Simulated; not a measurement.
# C₂H₆Ga radical: a spread of methods and bases

Aim: run C₂H₆Ga radical under a spread of inputs, and see what each costs and gives.

Method: the settings change from run to run; program: unnamed code, Gaussian basis.

## (1) The molecule

The geometry comes from an earlier relaxation with PBE0-D4 in a triple-zeta def2 set; it is a stationary point, not always the lowest conformer.

SMILES `C[CH2][GaH]`, 9 atoms, charge 0, spin multiplicity 2.

Atoms are counted from 1 here; the program's logs count them from 0.

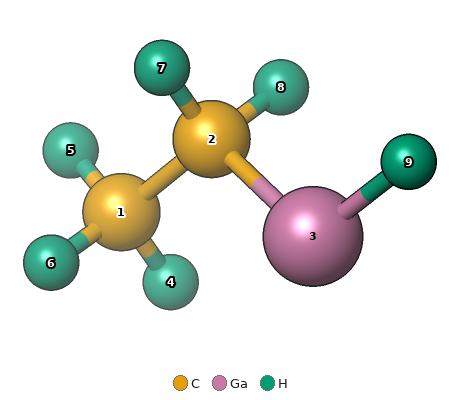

The structure; carbon amber, gallium pink, hydrogen teal; atoms are numbered from 1 in the order of the file.

## (2) B2PLYP/cc-pVTZ-DK

Contents of in.yaml:

```yaml
crystal:
  periodic: [false, false, false]
  atoms:
    - {symbol: C, position_ang: [-0.493034, 0.588915, -0.935791]}
    - {symbol: C, position_ang: [0.380795, -0.239574, -0.009417]}
    - {symbol: Ga, position_ang: [-0.205713, -0.425896, 1.895354]}
    - {symbol: H, position_ang: [-1.504539, 0.181192, -1.006212]}
    - {symbol: H, position_ang: [-0.086344, 0.628293, -1.951327]}
    - {symbol: H, position_ang: [-0.588959, 1.619091, -0.583833]}
    - {symbol: H, position_ang: [1.400148, 0.163095, 0.047986]}
    - {symbol: H, position_ang: [0.488050, -1.269557, -0.372986]}
    - {symbol: H, position_ang: [0.698095, -1.291959, 2.899126]}
basis:
  gaussian: {orbitals: cc-pVTZ-DK}
magnetization: {spin_polarized: true, initial_magnetization: 1}
hamiltonian: {xc: {name: B2PLYP}}
```

On the command line:

```console
> dft run in.yaml --threads 4 --pin off --events-out ev --progress --plain --max-ram 10444MiB
```

Log:

```text
Functional definition: B2PLYP
  name "B2PLYP"
  cite "Grimme, J. Chem. Phys. 124, 034108 (2006) doi:10.1063/1.2148954"
  cite "Becke, Phys. Rev. A 38, 3098 (1988) doi:10.1103/PhysRevA.38.3098"
  cite "Lee, Yang & Parr, Phys. Rev. B 37, 785 (1988) doi:10.1103/PhysRevB.37.785"
  parameter a = 0.53
  parameter c = 0.27
  exchange = (1 - a)*b88_x + a*exact_x
  correlation = (1 - c)*lyp_c + c*(mp2_os + mp2_ss)
1078 factors; integrals over basis functions are off by at most 1.2e-3 eV
mean field evaluation 1: about -55044.2757 eV, gradient 3.4e1 eV
mean field evaluation 2: about -55044.3187 eV, gradient 3.4e1 eV
mean field evaluation 4: about -55049.9954 eV, gradient 2.6e0 eV
mean field evaluation 8: about -55050.0513 eV, gradient 9.1e-2 eV
mean field evaluation 16: about -55050.0515 eV, gradient 9.6e-4 eV
mean field -55050.05151954 eV, -2023.0520790779 hartree, gradient 4.4e-6 eV, S^2 0.754835; 0 other end points of the search recorded, 0 dependent functions left out
11 core orbitals not correlated: weight in the atoms' cores, before any rotation towards them, 1.000 or more for the frozen orbitals, at most 0.000 for the correlated occupied ones
reference -55050.05168602 eV, -2023.0520851958 hartree; 14, 13 occupied and 162, 163 virtual orbitals, 1078 factors
second order -16.84510097 eV of doubles, -0.00000000 eV of singles
Total energy: -55054.59986328 eV, -2023.2192276273 hartree
Relativity: scalar
```

It took 2.6 s on 4 threads of INTEL XEON PLATINUM 8581C at 2.30GHz, shared host; peak memory 0.52 GiB.

⟨S²⟩ 0.755.

## (3) r2SCANh/ANO-RCC-VTZP

Set apart from the defaults: atoms shaken by 0.08 Å.

Contents of in.yaml:

```yaml
crystal:
  periodic: [false, false, false]
  atoms:
    - {symbol: C, position_ang: [-0.523106, 0.494222, -0.876439]}
    - {symbol: C, position_ang: [0.191845, -0.053372, -0.014042]}
    - {symbol: Ga, position_ang: [-0.104302, -0.477620, 1.920995]}
    - {symbol: H, position_ang: [-1.431529, 0.206406, -0.985765]}
    - {symbol: H, position_ang: [-0.224298, 0.619517, -2.050927]}
    - {symbol: H, position_ang: [-0.698910, 1.665324, -0.735850]}
    - {symbol: H, position_ang: [1.506439, 0.141772, -0.068120]}
    - {symbol: H, position_ang: [0.512275, -1.317666, -0.198110]}
    - {symbol: H, position_ang: [0.784657, -1.277790, 2.987294]}
basis:
  gaussian: {orbitals: ANO-RCC-VTZP}
magnetization: {spin_polarized: true, initial_magnetization: 1}
hamiltonian: {xc: {name: r2SCANh}}
output: {forces: true}
```

Same command.

Log:

```text
Functional definition: r2SCANh
  name "r2SCANh"
  cite "Bursch, Neugebauer, Ehlert & Grimme, J. Chem. Phys. 156, 134105 (2022) doi:10.1063/5.0086040"
  cite "Furness, Kaplan, Ning, Perdew & Sun, J. Phys. Chem. Lett. 11, 8208 (2020) doi:10.1021/acs.jpclett.0c02405"
  cite "Furness, Kaplan, Ning, Perdew & Sun, J. Phys. Chem. Lett. 11, 9248 (2020) doi:10.1021/acs.jpclett.0c03077"
  parent r2scan
  parameter a = 0.1
  parameter k0 = 0.174
  parameter k1 = 0.065
  parameter a1 = 4.9479
  exchange = (1 - a)*r2scan_x(k0 = k0, k1 = k1, a1 = a1) + a*exact_x
  correlation = r2scan_c
1248 factors; their error is unknown
mean field evaluation 1: about -55047.8874 eV, gradient 5.6e1 eV
mean field evaluation 2: about -55011.6936 eV, gradient 9.3e1 eV
mean field evaluation 4: about -55061.8418 eV, gradient 5.7e0 eV
mean field evaluation 8: about -55061.9633 eV, gradient 2.8e-1 eV
mean field evaluation 16: about -55062.0494 eV, gradient 1.1e-3 eV
mean field -55062.04940146 eV, -2023.4929931061 hartree, gradient 2.2e-5 eV, S^2 0.754290; 0 other end points of the search recorded, 0 dependent functions left out
the calculation of the forces begins
reference -55062.04943528 eV, -2023.4929943488 hartree; 25, 24 occupied and 162, 163 virtual orbitals, 1248 factors
Total energy: -55062.04943528 eV, -2023.4929943488 hartree
Relativity: scalar
Atom 0 at    -0.523106     0.494222    -0.876439 Å, force    -2.428590    11.001431   -11.011883 eV/Å
Atom 1 at     0.191845    -0.053372    -0.014042 Å, force    13.509677    -9.312463     8.794446 eV/Å
Atom 2 at    -0.104302    -0.477620     1.920995 Å, force    -0.673231     0.361060     0.046040 eV/Å
Atom 3 at    -1.431529     0.206406    -0.985765 Å, force    -6.116904    -2.288706    -0.338403 eV/Å
Atom 4 at    -0.224298     0.619517    -2.050927 Å, force     0.107180    -0.842358     2.368048 eV/Å
Atom 5 at    -0.698910     1.665324    -0.735850 Å, force     0.434386    -1.945557     0.274898 eV/Å
Atom 6 at     1.506439     0.141772    -0.068120 Å, force    -3.601190     0.215283     0.261198 eV/Å
Atom 7 at     0.512275    -1.317666    -0.198110 Å, force    -1.425030     2.676481     0.168128 eV/Å
Atom 8 at     0.784657    -1.277790     2.987294 Å, force     0.193700     0.134828    -0.562471 eV/Å
Dipole moment:     0.029753     0.039535    -0.198651 e Å
```

Wall time 6 s (4 threads of INTEL XEON PLATINUM 8581C at 2.30GHz, shared host); peak memory 0.71 GiB.

Largest force 18.617 eV/Å, dipole 0.98 D, ⟨S²⟩ 0.754.

## (4) r2SCAN0/6-31G

This run has finite nuclei.

Contents of in.yaml:

```yaml
crystal:
  periodic: [false, false, false]
  atoms:
    - {symbol: C, position_ang: [-0.493034, 0.588915, -0.935791]}
    - {symbol: C, position_ang: [0.380795, -0.239574, -0.009417]}
    - {symbol: Ga, position_ang: [-0.205713, -0.425896, 1.895354]}
    - {symbol: H, position_ang: [-1.504539, 0.181192, -1.006212]}
    - {symbol: H, position_ang: [-0.086344, 0.628293, -1.951327]}
    - {symbol: H, position_ang: [-0.588959, 1.619091, -0.583833]}
    - {symbol: H, position_ang: [1.400148, 0.163095, 0.047986]}
    - {symbol: H, position_ang: [0.488050, -1.269557, -0.372986]}
    - {symbol: H, position_ang: [0.698095, -1.291959, 2.899126]}
basis:
  gaussian: {orbitals: 6-31G, nuclear_model: gaussian}
magnetization: {spin_polarized: true, initial_magnetization: 1}
hamiltonian: {xc: {name: r2SCAN0}}
```

Launched as before.

Log:

```text
Functional definition: r2SCAN0
  name "r2SCAN0"
  cite "Bursch, Neugebauer, Ehlert & Grimme, J. Chem. Phys. 156, 134105 (2022) doi:10.1063/5.0086040"
  cite "Furness, Kaplan, Ning, Perdew & Sun, J. Phys. Chem. Lett. 11, 8208 (2020) doi:10.1021/acs.jpclett.0c02405"
  cite "Furness, Kaplan, Ning, Perdew & Sun, J. Phys. Chem. Lett. 11, 9248 (2020) doi:10.1021/acs.jpclett.0c03077"
  parent r2scan
  parameter a = 0.25
  parameter k0 = 0.174
  parameter k1 = 0.065
  parameter a1 = 4.9479
  exchange = (1 - a)*r2scan_x(k0 = k0, k1 = k1, a1 = a1) + a*exact_x
  correlation = r2scan_c
696 factors; integrals over basis functions are off by at most 4.1e-4 eV
mean field evaluation 1: about -54530.9628 eV, gradient 3.1e1 eV
mean field evaluation 2: about -54528.5070 eV, gradient 3.6e1 eV
mean field evaluation 4: about -54535.7525 eV, gradient 1.3e0 eV
mean field evaluation 8: about -54535.8403 eV, gradient 1.7e-2 eV
mean field evaluation 16: about -54535.8403 eV, gradient 1.0e-4 eV
mean field -54535.84028964 eV, -2004.1551649241 hartree, gradient 8.9e-6 eV, S^2 0.751981; 0 other end points of the search recorded, 0 dependent functions left out
reference -54535.84030396 eV, -2004.1551654503 hartree; 25, 24 occupied and 34, 35 virtual orbitals, 696 factors
Total energy: -54535.84030396 eV, -2004.1551654503 hartree
```

Run time: 1 s. Hardware: 4 threads of INTEL XEON PLATINUM 8581C at 2.30GHz, shared host.

⟨S²⟩ 0.752.

## (5) wB97X/def2-mTZVP

Set apart from the defaults: charge -1, multiplicity 1, coordinates scaled by 0.96, relativity set to none, the search for lower states set to light.

Contents of in.yaml:

```yaml
crystal:
  periodic: [false, false, false]
  atoms:
    - {symbol: C, position_ang: [-0.473313, 0.565358, -0.898359]}
    - {symbol: C, position_ang: [0.365563, -0.229991, -0.009040]}
    - {symbol: Ga, position_ang: [-0.197485, -0.408860, 1.819540]}
    - {symbol: H, position_ang: [-1.444358, 0.173944, -0.965963]}
    - {symbol: H, position_ang: [-0.082890, 0.603162, -1.873273]}
    - {symbol: H, position_ang: [-0.565400, 1.554327, -0.560480]}
    - {symbol: H, position_ang: [1.344143, 0.156571, 0.046067]}
    - {symbol: H, position_ang: [0.468528, -1.218775, -0.358067]}
    - {symbol: H, position_ang: [0.670171, -1.240281, 2.783161]}
basis:
  gaussian: {orbitals: def2-mTZVP}
total_charge: -1
hamiltonian: {xc: {name: wB97X}, pseudopotentials: {relativity: none}}
scf: {lower_state_search: light}
output: {forces: true}
```

The command is unchanged.

Log:

```text
Functional definition: wB97X
  name "wB97X"
  cite "Chai & Head-Gordon, J. Chem. Phys. 128, 084106 (2008) doi:10.1063/1.2834918"
  cite "Becke, J. Chem. Phys. 107, 8554 (1997) doi:10.1063/1.475007"
  parameter omega = 0.3/bohr
  parameter cx = 0.157706
  parameter cx1 = 0.726479
  parameter cx2 = 1.04760
  parameter cx3 = -5.70635
  parameter cx4 = 13.2794
  parameter css1 = -4.33879
  parameter css2 = 18.2308
  parameter css3 = -31.7430
  parameter css4 = 17.2901
  parameter cos1 = 2.37031
  parameter cos2 = -11.3995
  parameter cos3 = 6.58405
  parameter cos4 = -3.78132
  # The coefficients of nought are those of the uniform gas.
  exchange = spin_sum(e_x_unif_sr(omega)*poly(b97_u_x, 1 - cx, cx1, cx2, cx3, cx4)) + cx*exact_x_sr(omega)
      + exact_x_lr(omega)
  correlation = spin_sum(e_c_pw_same_spin*poly(b97_u_same, 1, css1, css2, css3, css4))
      + integral(e_c_pw_opposite_spin*poly(b97_u_opposite, 1, cos1, cos2, cos3, cos4))
900 factors; integrals over basis functions are off by at most 9.9e-4 eV
269 factors; integrals over basis functions are off by at most 5.4e-6 eV
mean field evaluation 1: about -54547.8054 eV, gradient 2.9e1 eV
mean field evaluation 2: about -54548.6619 eV, gradient 2.5e1 eV
mean field evaluation 4: about -54549.4157 eV, gradient 1.5e0 eV
mean field evaluation 8: about -54549.4751 eV, gradient 3.4e-2 eV
mean field evaluation 16: about -54549.4751 eV, gradient 1.2e-4 eV
mean field -54549.47509770 eV, -2004.6562348783 hartree, gradient 3.1e-5 eV, S^2 0.000000; 0 other end points of the search recorded, 0 dependent functions left out
the calculation of the forces begins
reference -54549.47506508 eV, -2004.6562336795 hartree; 25, 25 occupied and 67, 67 virtual orbitals, 900 factors
Total energy: -54549.47506508 eV, -2004.6562336795 hartree
Atom 0 at    -0.473313     0.565358    -0.898359 Å, force     0.044197     0.011753    -0.136729 eV/Å
Atom 1 at     0.365563    -0.229991    -0.009040 Å, force     0.838338    -0.624757     0.323098 eV/Å
Atom 2 at    -0.197485    -0.408860     1.819540 Å, force    -3.157957     1.542811     1.560712 eV/Å
Atom 3 at    -1.444358     0.173944    -0.965963 Å, force    -1.679565    -0.587194    -0.027245 eV/Å
Atom 4 at    -0.082890     0.603162    -1.873273 Å, force     0.586489     0.150000    -1.781713 eV/Å
Atom 5 at    -0.565400     1.554327    -0.560480 Å, force    -0.258607     1.644699     0.627898 eV/Å
Atom 6 at     1.344143     0.156571     0.046067 Å, force     1.707202     0.620103    -0.174508 eV/Å
Atom 7 at     0.468528    -1.218775    -0.358067 Å, force     0.293335    -1.600150    -0.824722 eV/Å
Atom 8 at     0.670171    -1.240281     2.783161 Å, force     1.626568    -1.157265     0.433209 eV/Å
Dipole moment:     0.396232    -0.018194    -0.793527 e Å
```

It took 1.6 s on 4 threads of INTEL XEON PLATINUM 8581C at 2.30GHz, shared host.

Largest force 3.846 eV/Å.

## (6) LC-wPBE/cc-pVTZ-DK

Set apart from the defaults: high accuracy.

Contents of in.yaml:

```yaml
crystal:
  periodic: [false, false, false]
  atoms:
    - {symbol: C, position_ang: [-0.493034, 0.588915, -0.935791]}
    - {symbol: C, position_ang: [0.380795, -0.239574, -0.009417]}
    - {symbol: Ga, position_ang: [-0.205713, -0.425896, 1.895354]}
    - {symbol: H, position_ang: [-1.504539, 0.181192, -1.006212]}
    - {symbol: H, position_ang: [-0.086344, 0.628293, -1.951327]}
    - {symbol: H, position_ang: [-0.588959, 1.619091, -0.583833]}
    - {symbol: H, position_ang: [1.400148, 0.163095, 0.047986]}
    - {symbol: H, position_ang: [0.488050, -1.269557, -0.372986]}
    - {symbol: H, position_ang: [0.698095, -1.291959, 2.899126]}
basis:
  gaussian: {orbitals: cc-pVTZ-DK}
magnetization: {spin_polarized: true, initial_magnetization: 1}
hamiltonian: {xc: {name: LC-wPBE}}
accuracy: high
output: {forces: true}
```

Same command.

Log:

```text
Functional definition: LC-wPBE
  name "LC-wPBE"
  cite "Vydrov & Scuseria, J. Chem. Phys. 125, 234109 (2006) doi:10.1063/1.2409292"
  cite "Heyd & Scuseria, J. Chem. Phys. 120, 7274 (2004) doi:10.1063/1.1668634"
  cite "Ernzerhof & Perdew, J. Chem. Phys. 109, 3313 (1998) doi:10.1063/1.476928"
  cite "Perdew, Burke & Ernzerhof, Phys. Rev. Lett. 77, 3865 (1996) doi:10.1103/PhysRevLett.77.3865"
  parent pbe
  parameter omega = 0.4/bohr
  exchange = pbe_x_sr(omega) + exact_x_lr(omega)
  correlation = pbe_c
3295 factors; integrals over basis functions are off by at most 4.3e-9 eV
659 factors; integrals over basis functions are off by at most 2.4e-9 eV
mean field evaluation 1: about -55055.8777 eV, gradient 3.2e1 eV
mean field evaluation 2: about -55057.5259 eV, gradient 2.6e1 eV
mean field evaluation 4: about -55060.5141 eV, gradient 1.1e0 eV
mean field evaluation 8: about -55060.5317 eV, gradient 7.7e-2 eV
mean field evaluation 16: about -55060.5319 eV, gradient 2.4e-4 eV
mean field -55060.53188266 eV, -2023.4372253189 hartree, gradient 4.7e-8 eV, S^2 0.754474; 0 other end points of the search recorded, 0 dependent functions left out
the calculation of the forces begins
reference -55060.53188266 eV, -2023.4372253189 hartree; 25, 24 occupied and 162, 163 virtual orbitals, 3295 factors
Total energy: -55060.53188266 eV, -2023.4372253189 hartree
Relativity: scalar
Atom 0 at    -0.493034     0.588915    -0.935791 Å, force    -0.046288     0.041117    -0.039778 eV/Å
Atom 1 at     0.380795    -0.239574    -0.009417 Å, force    -0.017007    -0.107211     0.401675 eV/Å
Atom 2 at    -0.205713    -0.425896     1.895354 Å, force     0.340350    -0.159741    -0.189490 eV/Å
Atom 3 at    -1.504539     0.181192    -1.006212 Å, force     0.076930     0.025652     0.008685 eV/Å
Atom 4 at    -0.086344     0.628293    -1.951327 Å, force    -0.026883    -0.009729     0.091266 eV/Å
Atom 5 at    -0.588959     1.619091    -0.583833 Å, force     0.010906    -0.077742    -0.021823 eV/Å
Atom 6 at     1.400148     0.163095     0.047986 Å, force    -0.102399    -0.033294    -0.029558 eV/Å
Atom 7 at     0.488050    -1.269557    -0.372986 Å, force    -0.010949     0.110513     0.012910 eV/Å
Atom 8 at     0.698095    -1.291959     2.899126 Å, force    -0.224660     0.210436    -0.233887 eV/Å
Dipole moment:     0.019209     0.034466    -0.159432 e Å
```

Wall time 8.5 s (4 threads of INTEL XEON PLATINUM 8581C at 2.30GHz, shared host); peak memory 1.2 GiB.

Largest force 0.421 eV/Å, dipole 0.79 D, ⟨S²⟩ 0.754.

## (7) revPBE/def2-SVPD

Options: density fitting with def2-universal-jkfit, a point charge of 1.00 e beside it, D3(BJ) dispersion, high accuracy, the search for lower states set to off.

Changes to in.yaml since step 6:

```diff
@@ -13,6 +13,7 @@
 basis:
-  gaussian: {orbitals: cc-pVTZ-DK}
+  gaussian: {orbitals: def2-SVPD, fitting: {mean_field: def2-universal-jkfit}, point_charges: [{charge: 1.00, position_ang: [4.201, -0.598, -0.290]}]}
 magnetization: {spin_polarized: true, initial_magnetization: 1}
-hamiltonian: {xc: {name: LC-wPBE}}
+hamiltonian: {xc: {name: revPBE}, dispersion: d3bj}
 accuracy: high
+scf: {lower_state_search: off}
 output: {forces: true}
```

The command is unchanged.

Log:

```text
Functional definition: revPBE
  name "revPBE"
  cite "Zhang & Yang, Phys. Rev. Lett. 80, 890 (1998) doi:10.1103/PhysRevLett.80.890"
  cite "Perdew, Burke & Ernzerhof, Phys. Rev. Lett. 77, 3865 (1996) doi:10.1103/PhysRevLett.77.3865"
  parameter kappa = 1.245
  parameter beta = 0.06672455060314922
  exchange = pbe_x(kappa = kappa, mu = beta*pi^2/3)
  correlation = pbe_c(beta = beta)
these checks for a lower state are left out or cut short: stability, starts, cluster_reference, orbital_swaps, neighbouring_geometries, increment
524 factors; integrals over basis functions are off by at most 3.8e-1 eV
mean field evaluation 1: about -54524.6750 eV, gradient 4.8e1 eV
mean field evaluation 2: about -54449.0060 eV, gradient 1.1e2 eV
mean field evaluation 4: about -54535.6528 eV, gradient 9.0e0 eV
mean field evaluation 8: about -54536.1038 eV, gradient 1.8e-1 eV
mean field evaluation 16: about -54536.1040 eV, gradient 3.9e-5 eV
mean field -54536.10403436 eV, -2004.1648573637 hartree, gradient 5.0e-8 eV, S^2 0.751522; 0 other end points of the search recorded, 0 dependent functions left out
the calculation of the forces begins
reference -54536.10403990 eV, -2004.1648575675 hartree; 25, 24 occupied and 101, 102 virtual orbitals, 524 factors
Total energy: -54536.48571944 eV, -2004.1788840316 hartree
Atom 0 at    -0.493034     0.588915    -0.935791 Å, force     0.148169     0.069635    -0.049558 eV/Å
Atom 1 at     0.380795    -0.239574    -0.009417 Å, force    -0.238371    -0.139267    -0.038435 eV/Å
Atom 2 at    -0.205713    -0.425896     1.895354 Å, force    -0.469552     0.073345     0.466530 eV/Å
Atom 3 at    -1.504539     0.181192    -1.006212 Å, force    -0.397648    -0.215633     0.000092 eV/Å
Atom 4 at    -0.086344     0.628293    -1.951327 Å, force     0.130810     0.018323    -0.463402 eV/Å
Atom 5 at    -0.588959     1.619091    -0.583833 Å, force    -0.054789     0.440204     0.162365 eV/Å
Atom 6 at     1.400148     0.163095     0.047986 Å, force     0.885411     0.392610     0.042671 eV/Å
Atom 7 at     0.488050    -1.269557    -0.372986 Å, force     0.001053    -0.556591    -0.189360 eV/Å
Atom 8 at     0.698095    -1.291959     2.899126 Å, force     0.227590    -0.103304     0.055902 eV/Å
Dipole moment:    -0.403734     0.075006    -0.030343 e Å
Checks for a lower state left out: stability, starts, cluster_reference, orbital_swaps, neighbouring_geometries, increment
```

Run time: 1.4 s. Hardware: 4 threads of INTEL XEON PLATINUM 8581C at 2.30GHz, shared host.

Largest force 0.969 eV/Å, dipole 1.98 D, ⟨S²⟩ 0.752.

## (8) r2SCANh/def2-TZVPP

This run has D3(BJ) with three-body dispersion, high accuracy.

Changes to in.yaml since step 7:

```diff
@@ -13,7 +13,6 @@
 basis:
-  gaussian: {orbitals: def2-SVPD, fitting: {mean_field: def2-universal-jkfit}, point_charges: [{charge: 1.00, position_ang: [4.201, -0.598, -0.290]}]}
+  gaussian: {orbitals: def2-TZVPP}
 magnetization: {spin_polarized: true, initial_magnetization: 1}
-hamiltonian: {xc: {name: revPBE}, dispersion: d3bj}
+hamiltonian: {xc: {name: r2SCANh}, dispersion: d3bjatm}
 accuracy: high
-scf: {lower_state_search: off}
 output: {forces: true}
```

The command is unchanged.

Log:

```text
Functional definition: r2SCANh
  name "r2SCANh"
  cite "Bursch, Neugebauer, Ehlert & Grimme, J. Chem. Phys. 156, 134105 (2022) doi:10.1063/5.0086040"
  cite "Furness, Kaplan, Ning, Perdew & Sun, J. Phys. Chem. Lett. 11, 8208 (2020) doi:10.1021/acs.jpclett.0c02405"
  cite "Furness, Kaplan, Ning, Perdew & Sun, J. Phys. Chem. Lett. 11, 9248 (2020) doi:10.1021/acs.jpclett.0c03077"
  parent r2scan
  parameter a = 0.1
  parameter k0 = 0.174
  parameter k1 = 0.065
  parameter a1 = 4.9479
  exchange = (1 - a)*r2scan_x(k0 = k0, k1 = k1, a1 = a1) + a*exact_x
  correlation = r2scan_c
3368 factors; integrals over basis functions are off by at most 6.9e-9 eV
mean field evaluation 1: about -54536.7961 eV, gradient 4.8e1 eV
mean field evaluation 2: about -54518.4349 eV, gradient 7.2e1 eV
mean field evaluation 4: about -54547.1763 eV, gradient 4.3e0 eV
mean field evaluation 8: about -54547.2836 eV, gradient 6.2e-2 eV
mean field evaluation 16: about -54547.2837 eV, gradient 1.7e-4 eV
mean field -54547.28369641 eV, -2004.5757023664 hartree, gradient 5.2e-8 eV, S^2 0.753755; 0 other end points of the search recorded, 0 dependent functions left out
the calculation of the forces begins
reference -54547.28369973 eV, -2004.5757024882 hartree; 25, 24 occupied and 169, 170 virtual orbitals, 3368 factors
Total energy: -54547.32603837 eV, -2004.5772584047 hartree
Atom 0 at    -0.493034     0.588915    -0.935791 Å, force    -0.077599     0.075594    -0.089377 eV/Å
Atom 1 at     0.380795    -0.239574    -0.009417 Å, force     0.071407    -0.069380     0.081603 eV/Å
Atom 2 at    -0.205713    -0.425896     1.895354 Å, force     0.063754    -0.046283     0.020937 eV/Å
Atom 3 at    -1.504539     0.181192    -1.006212 Å, force     0.080294     0.030698     0.006281 eV/Å
Atom 4 at    -0.086344     0.628293    -1.951327 Å, force    -0.031900    -0.000779     0.071709 eV/Å
Atom 5 at    -0.588959     1.619091    -0.583833 Å, force     0.008741    -0.081401    -0.026760 eV/Å
Atom 6 at     1.400148     0.163095     0.047986 Å, force    -0.061404    -0.029017    -0.007010 eV/Å
Atom 7 at     0.488050    -1.269557    -0.372986 Å, force    -0.001533     0.065180     0.020844 eV/Å
Atom 8 at     0.698095    -1.291959     2.899126 Å, force    -0.051760     0.055388    -0.078226 eV/Å
Dipole moment:     0.016523     0.040222    -0.173268 e Å
```

Wall time 12 s (4 threads of INTEL XEON PLATINUM 8581C at 2.30GHz, shared host); peak memory 1.4 GiB.

Largest force 0.140 eV/Å, dipole 0.86 D, ⟨S²⟩ 0.754.

[end of part 1 of 2]

Hardware used for the timed runs behind this: 4 threads of Intel Xeon Platinum 8581C. The machines were shared with other jobs. The program was a development build.
